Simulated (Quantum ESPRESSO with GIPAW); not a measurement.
# HfO2: NMR parameters from first principles

Wanted: NMR shieldings for each site of HfO2.

Main program and level: Quantum ESPRESSO with GIPAW 8.0dev (patched build); DFT, PBEsol, plane-wave PAW (pslibrary 1.0.0 recipes), scalar-relativistic, GIPAW; a patched development version of the program.

### 1. The structure

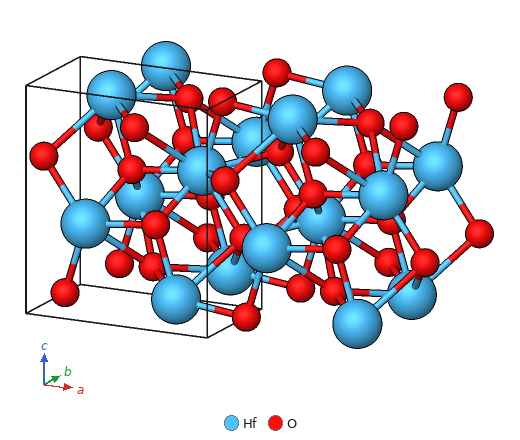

Start, viewed from a free direction; hafnium blue, oxygen red. 2×2×1 cells are drawn.

The cell is a computed entry of the Materials Project; it need not be the form that is stable at ambient conditions.

This structure had its atoms and cell relaxed beforehand (DFT, PBEsol, plane-wave PAW (pslibrary 1.0.0 recipes), Quantum ESPRESSO with GIPAW), starting from the database entry, since shieldings follow bond lengths closely.

### 2. Ground state

The shielding is a linear response of the occupied states, which this run provides. It is converged far beyond what an energy needs, since the response uses the wavefunctions themselves. No empty states are asked for: the response is solved without them. The mesh has a spacing of 0.29 Å⁻¹ at most. The PAW files were made with ld1.x from the pslibrary 1.0.0 recipes, with GIPAW reconstruction switched on.

scf.in reads:

```
&control
  calculation = 'scf'
  prefix = 'x'
  outdir = './tmp/'
  pseudo_dir = './'
/
&system
  ibrav = 0
  nat = 12
  ntyp = 2
  ecutwfc = 55
  ecutrho = 330
  nbnd = 48
/
&electrons
  conv_thr = 1.0d-10
  mixing_beta = 0.7
  electron_maxstep = 100
/
ATOMIC_SPECIES
  Hf 178.490 Hf.pbesol-spn-kjpaw_psl.1.0.0-gipaw.UPF
  O 15.999 O.pbesol-n-kjpaw_psl.1.0.0-gipaw.UPF
CELL_PARAMETERS angstrom
  5.46893217 0.00000000 0.00000000
  0.00000000 3.25855661 0.00000000
  0.00000000 0.00000000 6.37493647
ATOMIC_POSITIONS crystal
  Hf 0.74658159 0.75000000 0.61085933
  Hf 0.25341841 0.25000000 0.38914067
  Hf 0.24658159 0.75000000 0.88914067
  Hf 0.75341841 0.25000000 0.11085933
  O 0.64049992 0.25000000 0.42566190
  O 0.35950008 0.75000000 0.57433810
  O 0.14049992 0.25000000 0.07433810
  O 0.85950008 0.75000000 0.92566190
  O 0.52341527 0.25000000 0.83949562
  O 0.47658473 0.75000000 0.16050438
  O 0.02341527 0.25000000 0.66050438
  O 0.97658473 0.75000000 0.33949562
K_POINTS automatic
  4 7 4 1 1 1
```

Run with:

```sh
> mpirun -np 4 pw.x -nk 4 -in scf.in > scf.out
```

The log of the run:

```text
using ibrav=0 with symmetry is DISCOURAGED, use correct ibrav instead

     bravais-lattice index     =            0
     lattice parameter (alat)  =      10.3348  a.u.
     unit-cell volume          =     766.6555 (a.u.)^3
     number of atoms/cell      =           12
     number of atomic types    =            2
     number of electrons       =        96.00
     number of Kohn-Sham states=           48
     kinetic-energy cutoff     =      55.0000  Ry
     charge density cutoff     =     330.0000  Ry
     scf convergence threshold =      1.0E-10
     mixing beta               =       0.7000
     number of iterations used =            8  plain     mixing
     Exchange-correlation= SLA-PW-PSX-PSC
                           (   1   4  10   8   0   0   0)
[...]
Hf               12.00   178.49000     Hf( 1.00)
     O                 6.00    15.99900     O ( 1.00)

      8 Sym. Ops., with inversion, found ( 6 have fractional translation)
[...]
number of k points=    16
[...]
Dense  grid:    77605 G-vectors     FFT dimensions: (  60,  36,  72)

     Smooth grid:    42313 G-vectors     FFT dimensions: (  50,  30,  60)

     Initial potential from superposition of free atoms

     starting charge      95.9929, renormalised to      96.0000
     Starting wfcs are   72 randomized atomic wfcs

     Self-consistent Calculation

     iteration #  1     ecut=    55.00 Ry     beta= 0.70
     Davidson diagonalization with overlap
     ethr =  1.00E-02,  avg # of iterations =  1.0

     total energy              =   -3077.49856332 Ry
     estimated scf accuracy    <       3.98643915 Ry

     iteration #  2     ecut=    55.00 Ry     beta= 0.70
     Davidson diagonalization with overlap
     ethr =  4.15E-03,  avg # of iterations =  7.2

     total energy              =   -3079.23432889 Ry
     estimated scf accuracy    <       4.55673187 Ry

     iteration #  3     ecut=    55.00 Ry     beta= 0.70
     Davidson diagonalization with overlap
     ethr =  4.15E-03,  avg # of iterations =  2.0

     total energy              =   -3078.90084986 Ry
     estimated scf accuracy    <       1.00258039 Ry

[...]
total energy              =   -3079.86775095 Ry
[...]
iteration # 35     ecut=    55.00 Ry     beta= 0.70
     Davidson diagonalization with overlap
     ethr =  7.01E-13,  avg # of iterations =  3.0

     total energy              =   -3079.86775095 Ry
     estimated scf accuracy    <          3.1E-10 Ry

     iteration # 36     ecut=    55.00 Ry     beta= 0.70
     Davidson diagonalization with overlap
     ethr =  3.24E-13,  avg # of iterations =  6.6

     End of self-consistent calculation
     [one-electron energies left out]

!    total energy              =   -3079.86775095 Ry
     total all-electron energy =   -121793.864862 Ry
     estimated scf accuracy    <          2.5E-11 Ry

     The total energy is the sum of the following terms:
     one-electron contribution =     -26.61770428 Ry
     hartree contribution      =      88.39253601 Ry
     xc contribution           =    -225.03608233 Ry
     ewald contribution        =    -581.68383737 Ry
     one-center paw contrib.   =   -2334.92266298 Ry

     convergence has been achieved in  36 iterations
[...]
JOB DONE.
```

Run time: 2.2 min. Hardware: 4 MPI ranks of Arm Neoverse V1, shared host; peak memory 0.73 GiB.

It converged in 36 cycles to an estimated accuracy of 3e-11 Ry, on 16 irreducible k-points.

### 3. Shieldings

A uniform field breaks periodicity, so gipaw.x applies it as a wave of small q and takes the limit. It solves for the first-order states, builds the induced current and gets the field at each nucleus by Biot–Savart; the PAW spheres add what the smooth waves miss near the nuclei. pawproj makes the reconstruction use the PAW data sets' own projectors.

nmr.in reads:

```
&inputgipaw
  job = 'nmr'
  prefix = 'x'
  tmp_dir = './tmp/'
  restart_mode = 'from_scratch'
  verbosity = 'low'
  q_gipaw = 0.01
  spline_ps = .true.
  conv_threshold = 1.0d-11
  use_nmr_macroscopic_shape = .false.
  pawproj(1) = .true.
  pawproj(2) = .true.
/
```

Run with:

```sh
> mpirun -np 4 gipaw.x -in nmr.in > nmr.out
```

The log of the run:

```text
[banner, memory and clock lines left out]
[a note of our patched build left out]

     Parallelizing q-star over 1 images

     IMPORTANT: XC functional enforced from input :
     Exchange-correlation= PBESOL
                           (   1   4  10   8   0   0   0)
     Any further DFT definition will be discarded
     Please, verify this is what you really want

[...]
projs nearly linearly dependent: l=0  n1,n2= 1, 2  s=  0.99147125
[...]
alpha_pv=    120.8627 eV

     spline_ps is .false., expect some extrapolation errors

     q-space interpolation up to    66.00 Rydberg

     GIPAW job: nmr
     NMR macroscopic correction: no
[...]
Computing the magnetic susceptibility     isolve=0    ethr=  0.1000E-10
     Starting from scratch
     k-point #    1 of    16      pool #  1    cpu time:       1.4
[...]
End of magnetic susceptibility calculation

     f-sum rule (1st term):
          -100.3228          0.0000          0.0000
             0.0000       -100.3171          0.0000
             0.0000          0.0000       -100.3201

     f-sum rule (2nd term):
            -1.8230          0.0000          0.0000
             0.0000         -1.8282          0.0000
             0.0000          0.0000         -1.8254

     f-sum rule (should be  -102.1456):
          -102.1458          0.0000          0.0000
             0.0000       -102.1454          0.0000
             0.0000          0.0000       -102.1455

[... susceptibilities left out ...]
     Contributions to the NMR chemical shifts: -------------------------------

     Macroscopic shape contribution in ppm:                    0.00
             0.0000          0.0000          0.0000
             0.0000          0.0000          0.0000
             0.0000          0.0000          0.0000

     Core contribution in ppm:

     Atom  1  Hf  pos: (  0.746582  0.446873  0.712057)  core sigma:        8991.76
     Atom  2  Hf  pos: (  0.253418  0.148958  0.453607)  core sigma:        8991.76
     Atom  3  Hf  pos: (  0.246582  0.446873  1.036439)  core sigma:        8991.76
     Atom  4  Hf  pos: (  0.753418  0.148958  0.129225)  core sigma:        8991.76
     Atom  5  O   pos: (  0.640500  0.148958  0.496179)  core sigma:         270.50
     Atom  6  O   pos: (  0.359500  0.446873  0.669485)  core sigma:         270.50
     Atom  7  O   pos: (  0.140500  0.148958  0.086653)  core sigma:         270.50
     Atom  8  O   pos: (  0.859500  0.446873  1.079011)  core sigma:         270.50
     Atom  9  O   pos: (  0.523415  0.148958  0.978570)  core sigma:         270.50
     Atom 10  O   pos: (  0.476585  0.446873  0.187094)  core sigma:         270.50
     Atom 11  O   pos: (  0.023415  0.148958  0.769926)  core sigma:         270.50
     Atom 12  O   pos: (  0.976585  0.446873  0.395738)  core sigma:         270.50

     Bare contribution in ppm:

     Atom  1  Hf  pos: (  0.746582  0.446873  0.712057)  bare sigma:          32.83
[...]
Atom  2  Hf  pos: (  0.253418  0.148958  0.453607)  bare sigma:          32.83
[...]
Atom  3  Hf  pos: (  0.246582  0.446873  1.036439)  bare sigma:          32.83
[...]
Atom  4  Hf  pos: (  0.753418  0.148958  0.129225)  bare sigma:          32.83
[...]
Atom  5  O   pos: (  0.640500  0.148958  0.496179)  bare sigma:         -17.25
[...]
Atom  6  O   pos: (  0.359500  0.446873  0.669485)  bare sigma:         -17.25
[...]
Atom  7  O   pos: (  0.140500  0.148958  0.086653)  bare sigma:         -17.25
[...]
Atom  8  O   pos: (  0.859500  0.446873  1.079011)  bare sigma:         -17.25
[...]
Atom  9  O   pos: (  0.523415  0.148958  0.978570)  bare sigma:           0.71
[...]
Atom 10  O   pos: (  0.476585  0.446873  0.187094)  bare sigma:           0.71
[...]
Atom 11  O   pos: (  0.023415  0.148958  0.769926)  bare sigma:           0.71
[...]
Atom 12  O   pos: (  0.976585  0.446873  0.395738)  bare sigma:           0.71
[...]
Diamagnetic contribution in ppm:

     Atom  1  Hf  pos: (  0.746582  0.446873  0.712057)  dia sigma:         -46.88
[...]
Atom  2  Hf  pos: (  0.253418  0.148958  0.453607)  dia sigma:         -46.88
[...]
Atom  3  Hf  pos: (  0.246582  0.446873  1.036439)  dia sigma:         -46.88
[...]
Atom  4  Hf  pos: (  0.753418  0.148958  0.129225)  dia sigma:         -46.88
[...]
Atom  5  O   pos: (  0.640500  0.148958  0.496179)  dia sigma:          18.06
[...]
Atom  6  O   pos: (  0.359500  0.446873  0.669485)  dia sigma:          18.06
[...]
Atom  7  O   pos: (  0.140500  0.148958  0.086653)  dia sigma:          18.06
[...]
Atom  8  O   pos: (  0.859500  0.446873  1.079011)  dia sigma:          18.06
[...]
Atom  9  O   pos: (  0.523415  0.148958  0.978570)  dia sigma:          17.59
[...]
Atom 10  O   pos: (  0.476585  0.446873  0.187094)  dia sigma:          17.59
[...]
Atom 11  O   pos: (  0.023415  0.148958  0.769926)  dia sigma:          17.59
[...]
Atom 12  O   pos: (  0.976585  0.446873  0.395738)  dia sigma:          17.59
[...]
Paramagnetic contribution in ppm:

     Atom  1  Hf  pos: (  0.746582  0.446873  0.712057)  para sigma:       -6774.23
[...]
Atom  2  Hf  pos: (  0.253418  0.148958  0.453607)  para sigma:       -6774.23
[...]
Atom  3  Hf  pos: (  0.246582  0.446873  1.036439)  para sigma:       -6774.23
[...]
Atom  4  Hf  pos: (  0.753418  0.148958  0.129225)  para sigma:       -6774.23
[...]
Atom  5  O   pos: (  0.640500  0.148958  0.496179)  para sigma:        -108.22
[...]
Atom  6  O   pos: (  0.359500  0.446873  0.669485)  para sigma:        -108.22
[...]
Atom  7  O   pos: (  0.140500  0.148958  0.086653)  para sigma:        -108.22
[...]
Atom  8  O   pos: (  0.859500  0.446873  1.079011)  para sigma:        -108.22
[...]
Atom  9  O   pos: (  0.523415  0.148958  0.978570)  para sigma:         -58.92
[...]
Atom 10  O   pos: (  0.476585  0.446873  0.187094)  para sigma:         -58.92
[...]
Atom 11  O   pos: (  0.023415  0.148958  0.769926)  para sigma:         -58.92
[...]
Atom 12  O   pos: (  0.976585  0.446873  0.395738)  para sigma:         -58.92
[...]
Paramagnetic US occ-occ contribution in ppm:

     Atom  1  Hf  pos: (  0.746582  0.446873  0.712057)  para_oo sigma:         -17.23
[...]
Atom  2  Hf  pos: (  0.253418  0.148958  0.453607)  para_oo sigma:         -17.23
[...]
Atom  3  Hf  pos: (  0.246582  0.446873  1.036439)  para_oo sigma:         -17.23
[...]
Atom  4  Hf  pos: (  0.753418  0.148958  0.129225)  para_oo sigma:         -17.23
[...]
Atom  5  O   pos: (  0.640500  0.148958  0.496179)  para_oo sigma:          -0.03
[...]
Atom  6  O   pos: (  0.359500  0.446873  0.669485)  para_oo sigma:          -0.03
[...]
Atom  7  O   pos: (  0.140500  0.148958  0.086653)  para_oo sigma:          -0.03
[...]
Atom  8  O   pos: (  0.859500  0.446873  1.079011)  para_oo sigma:          -0.03
[...]
Atom  9  O   pos: (  0.523415  0.148958  0.978570)  para_oo sigma:           0.09
[...]
Atom 10  O   pos: (  0.476585  0.446873  0.187094)  para_oo sigma:           0.09
[...]
Atom 11  O   pos: (  0.023415  0.148958  0.769926)  para_oo sigma:           0.09
[...]
Atom 12  O   pos: (  0.976585  0.446873  0.395738)  para_oo sigma:           0.09
[...]
Paramagnetic US L_R Q_R contribution in ppm:

     Atom  1  Hf  pos: (  0.746582  0.446873  0.712057)  para_lq sigma:        2861.62
[...]
Atom  2  Hf  pos: (  0.253418  0.148958  0.453607)  para_lq sigma:        2861.62
[...]
Atom  3  Hf  pos: (  0.246582  0.446873  1.036439)  para_lq sigma:        2861.62
[...]
Atom  4  Hf  pos: (  0.753418  0.148958  0.129225)  para_lq sigma:        2861.62
[...]
Atom  5  O   pos: (  0.640500  0.148958  0.496179)  para_lq sigma:        -201.78
[...]
Atom  6  O   pos: (  0.359500  0.446873  0.669485)  para_lq sigma:        -201.78
[...]
Atom  7  O   pos: (  0.140500  0.148958  0.086653)  para_lq sigma:        -201.78
[...]
Atom  8  O   pos: (  0.859500  0.446873  1.079011)  para_lq sigma:        -201.78
[...]
Atom  9  O   pos: (  0.523415  0.148958  0.978570)  para_lq sigma:        -208.17
[...]
Atom 10  O   pos: (  0.476585  0.446873  0.187094)  para_lq sigma:        -208.17
[...]
Atom 11  O   pos: (  0.023415  0.148958  0.769926)  para_lq sigma:        -208.17
[...]
Atom 12  O   pos: (  0.976585  0.446873  0.395738)  para_lq sigma:        -208.17
[...]
Total NMR chemical shifts in ppm: ---------------------------------------
     (adopting the Simpson convention for anisotropy and asymmetry)-----------

     Atom  1  Hf  pos: (  0.746582  0.446873  0.712057)  Total sigma:        5047.88
          4985.1992          0.0000         68.9686
             0.0000       4860.3613          0.0000
           184.8955          0.0000       5298.0740

     Hf      1    anisotropy:    442.82    eta:    0.2704
[...]
Atom  2  Hf  pos: (  0.253418  0.148958  0.453607)  Total sigma:        5047.88
[... its tensor is left out ...]
     Atom  3  Hf  pos: (  0.246582  0.446873  1.036439)  Total sigma:        5047.88
[... its tensor is left out ...]
     Atom  4  Hf  pos: (  0.753418  0.148958  0.129225)  Total sigma:        5047.88
[... its tensor is left out ...]
     Atom  5  O   pos: (  0.640500  0.148958  0.496179)  Total sigma:         -38.71
           -91.5805          0.0000         27.2240
             0.0000        -30.7684         -0.0000
             9.7597          0.0000          6.2046

     O       5    anisotropy:    -84.37    eta:    0.7174
[...]
Atom  6  O   pos: (  0.359500  0.446873  0.669485)  Total sigma:         -38.71
[... its tensor is left out ...]
     Atom  7  O   pos: (  0.140500  0.148958  0.086653)  Total sigma:         -38.71
[... its tensor is left out ...]
     Atom  8  O   pos: (  0.859500  0.446873  1.079011)  Total sigma:         -38.71
[... its tensor is left out ...]
     Atom  9  O   pos: (  0.523415  0.148958  0.978570)  Total sigma:          21.80
            66.8581         -0.0000         29.7035
            -0.0000         43.8418         -0.0000
             9.9200         -0.0000        -45.2865

     O       9    anisotropy:   -105.73    eta:    0.3747
[...]
Atom 10  O   pos: (  0.476585  0.446873  0.187094)  Total sigma:          21.80
[... its tensor is left out ...]
     Atom 11  O   pos: (  0.023415  0.148958  0.769926)  Total sigma:          21.80
[... its tensor is left out ...]
     Atom 12  O   pos: (  0.976585  0.446873  0.395738)  Total sigma:          21.80
[... its tensor is left out ...]
```

Run time: 19 min. Hardware: 4 MPI ranks; peak memory 0.41 GiB.

The f-sum rule is met to 2.0e-4 of 102.1 (2.0e-4 %). Converged shieldings require that this miss be small, but a small miss does not prove them.

From the symmetric part of each tensor, with principal values σ11 ≤ σ22 ≤ σ33: σ_iso is their mean, the span is σ33 − σ11 and the skew 3(σ_iso − σ22)/span. (gipaw.x prints an anisotropy in another convention.)

| site | atom no. | atoms in cell | σ_iso (ppm) | span (ppm) | skew |
| --- | --- | --- | --- | --- | --- |
| Hf | 1 | 4 | 5048 | 483 | 0.67 |
| O(1) | 5 | 4 | -38.7 | 104.5 | -0.23 |
| O(2) | 9 | 4 | 21.8 | 118.9 | -0.56 |

The macroscopic shape term is switched off. For a spherical sample the valence susceptibility of this run would add about 5 ppm to every site, a rough estimate, since the susceptibility converges slowly and lacks part of the PAW terms. Differences within the crystal don't depend on it, but shieldings of different compounds can't be compared to better than a few ppm without it.

In this run the largest span among the lighter atoms is that of O(2) (site symmetry m), with principal values -48.7, 43.8 and 70.3 ppm.

How the isotropic values are made up (ppm). The core part is that of the free atom's core; bare is the current of the smooth valence states; the last two are what the PAW spheres add to the diamagnetic and the paramagnetic current:

| site | core | bare | reconstruction, dia | reconstruction, para |
| --- | --- | --- | --- | --- |
| Hf | 8991.8 | 32.8 | -46.9 | -3929.8 |
| O(1) | 270.5 | -17.3 | 18.1 | -310.0 |
| O(2) | 270.5 | 0.7 | 17.6 | -267.0 |

17O and 177Hf also have a quadrupolar coupling here. It is not given: on PAW files the efg job of this gipaw.x leaves out the augmentation charge of neighbouring atoms and can miss by tens of per cent.

### 4. From shieldings to shifts

Covalently bonded atoms count as neighbours within 1.18 times the sum of their radii. Otherwise a cation's neighbours lie within 1.2 times its shortest bond (1.3 for large cations, each anion's radius taken off where they differ), and an anion's are the cations that count it.

| site | atom no. | atoms in cell | surroundings | bonds (Å) | σ_iso (ppm) |
| --- | --- | --- | --- | --- | --- |
| Hf | 1 | 4 | HfO9 | 2.09 to 2.50 | 5048 |
| O(1) | 5 | 4 | bound to Hf4 | 2.09 to 2.13 | -38.7 |
| O(2) | 9 | 4 | bound to Hf5 | 2.14 to 2.50 | 21.8 |

By surroundings the O shieldings are 4-coordinate: -38.7; 5-coordinate: 21.8 ppm.

### 5. What the settings change

Each row names what was changed: another functional shows how far the paramagnetic term hangs on the exchange-correlation form; another cutoff tests the basis.

Changes of σ_iso (ppm) against the run above (PBEsol, cutoffs 55 and 330 Ry, mesh 4×7×4, 84 min). Times are CPU times of pw.x and gipaw.x together, on 4 MPI ranks of Arm Neoverse V1, shared host; on a shared host they are rough.

| run | CPU time | f-sum miss | Hf | O(1) | O(2) |
| --- | --- | --- | --- | --- | --- |
| PBE | 85 min | 3.0e-4 | +57.9 | +7.1 | +7.2 |
| cutoffs 45 and 330 Ry | 64 min | 0.034 | -1.9 | -0.5 | -0.5 |

The largest move is +57.9 ppm, on Hf, from PBE.

### 6. What came out

```yaml
17o_shielding_without_shape_term: -38.7, 21.8 ppm
177hf_shielding_without_shape_term: 5048 ppm
```

In words: 17O has 2 sites, in the ratio 1:1: O(1) (bound to Hf4) at a shielding of -38.7 and O(2) (bound to Hf5) at a shielding of 21.8 ppm, shape term left out. A shift needs a reference, δ = σ_ref − σ, fixed on measured compounds; for 17O of this kind at this level too few were at hand, or they scattered too widely about a line, so none is given. A finer mesh and a higher cutoff were not carried through on these files. The cheaper run with cutoffs 45 and 330 Ry takes about 75 % of the time and is off by 0.46 ppm on O(1), and by 2 ppm at most. The largest change with the functional is 57.9 ppm in absolute shielding; part of that drops out once each functional has its own reference line. Spin-orbit coupling is missing, which matters for Hf and for the light atoms bound to such centres. The scalar-relativistic files are used with non-relativistic response operators, which weighs most on the heavy atoms' own shieldings. This build of gipaw.x prints that it is not audited and that its numbers are no references by themselves. It also reports spline_ps as false although the input sets it; why was not traced.

[Banner, clock, file and message-heading lines were taken out of the pw.x and gipaw.x logs.]

[Logs are printed without paths, hosts, clocks, repeated set-up lines and the standing remarks that a program may print on its own settings, such as how far it seeks lower states.]

[Hosts, paths, dates, database ids (printed as entryN), source tags and the programs' standing remarks are cut or masked in the printed files.]

[Where no reference line passes its bar on scatter, no shift is given, so a measured shift of this compound may stand uncompared.]
